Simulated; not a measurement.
# Settings and their price: liquid N-methylformamide at 298 K (117 atoms)

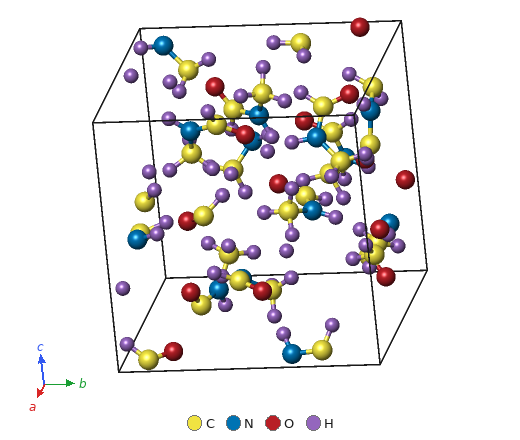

The cell (carbon yellow, nitrogen blue, oxygen red, hydrogen purple). Bonds to atoms that aren't drawn are left out. Some periodic images of atoms are drawn too.

Density of this cell: 1.00 g/cm³. The cell holds 117 atoms: 26 C, 13 N, 13 O and 65 H. Cell: a = 10.835 Å, b = 10.835 Å, c = 10.835 Å, α = 90.0°, β = 90.0°, γ = 90.0°. 13 N-methylformamide placed at random, at 1 g/cm³; overlaps pushed apart, then 10 ps at 398 K with MMFF94 bonds, angles, torsions, charges and radii (Halgren, J. Comput. Chem. 17, 490 (1996)) in harmonic and 12-6 forms. Snapshot after 20 ps at 298 K and fixed volume. The starting density is a measured one.

Geometry: as in the input.

Reference run: Kohn-Sham DFT, PBE+D3(BJ), PAW (set soft_2), plane waves, cutoff 420 eV, Γ point, gaussian smearing of 0.025 eV.

| Item | Value |
| --- | --- |
| r.m.s. force component | 0.9805 eV/Å |
| pressure | 1.785 GPa |
| gap (highest filled to lowest empty level) | 4.314 eV |
| SCF cycles | 10 |
| time | 5.6 s on 4 threads of AMD EPYC 9R45, shared host |

Q: Estimate how much each variant changes the results, and its time and memory.
- dispersion off
- JTH PAW set (1380 eV)
- k-mesh 2×2×2
- functional BLYP+D3(BJ)
- functional PBEsol+D3(BJ)

Each row is set against the plane-wave reference (Kohn-Sham DFT, PBE+D3(BJ), PAW (set soft_2), plane waves; r.m.s. force component 0.981 eV/Å). Energies are set beside the reference only for runs with its functional, potentials and electron count. Times are for 4 threads of AMD EPYC 9R45, shared host. The reference's time includes ELF and grids, which some other runs skip.

```csv
run,"Δ force, r.m.s. (meV/Å)",share of r.m.s. force (%),Δ energy (meV/atom),Δ pressure (GPa),Δ gap (eV),cycles,time,host memory (GiB)
reference,-,-,-,-,-,10,5.6 s,1.4
dispersion off,5.09,0.519,-,0.723,0,10,5.3 s,1.4
JTH PAW set (1380 eV),32.4,3.30,-,-0.0275,2.0e-4,13,40 s,7.1
k-mesh 2×2×2,2.22,0.226,0.0025,0.0012,-0.0031,10,32 s,6.5
functional BLYP+D3(BJ),119,12.1,-,-0.0411,0.0201,14,6.6 s,1.4
functional PBEsol+D3(BJ),140,14.2,-,-0.460,-0.0253,11,5.2 s,1.4
```

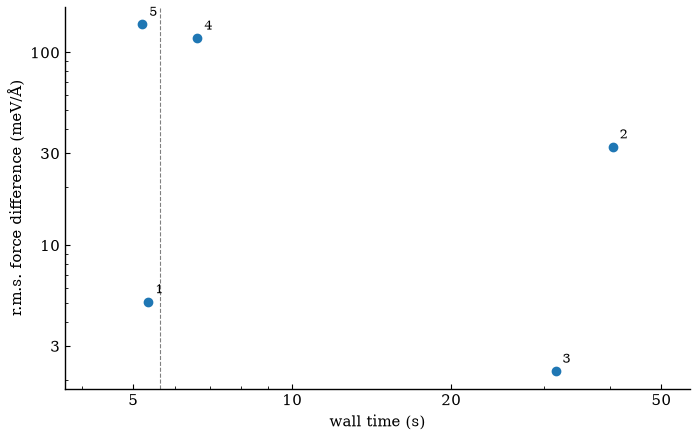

Force difference from the reference against wall time; the dashed line marks the reference's time. Points: 1 dispersion off; 2 JTH PAW set (1380 eV); 3 k-mesh 2×2×2; 4 functional BLYP+D3(BJ); 5 functional PBEsol+D3(BJ).

Among the changes of functional, dispersion, potentials or spin set against this reference, functional PBEsol+D3(BJ) moves the forces most, by 140 meV/Å r.m.s. (14 %). The setting k-mesh 2×2×2 changes forces by 2.2 meV/Å r.m.s. 

[Logs are printed without paths, hosts, clocks, repeated set-up lines and the standing remarks that a program may print on its own settings, such as how far it seeks lower states.]

[Hosts, paths, dates, database ids (printed as entryN), source tags and the programs' standing remarks are cut or masked in the printed files.]

[The MMFF94 radii named for the starting cell were scaled by 0.96; in molecules described by MMFF94, hydrogen bound to N, O or S took a small fixed 12-6 site in their place.]
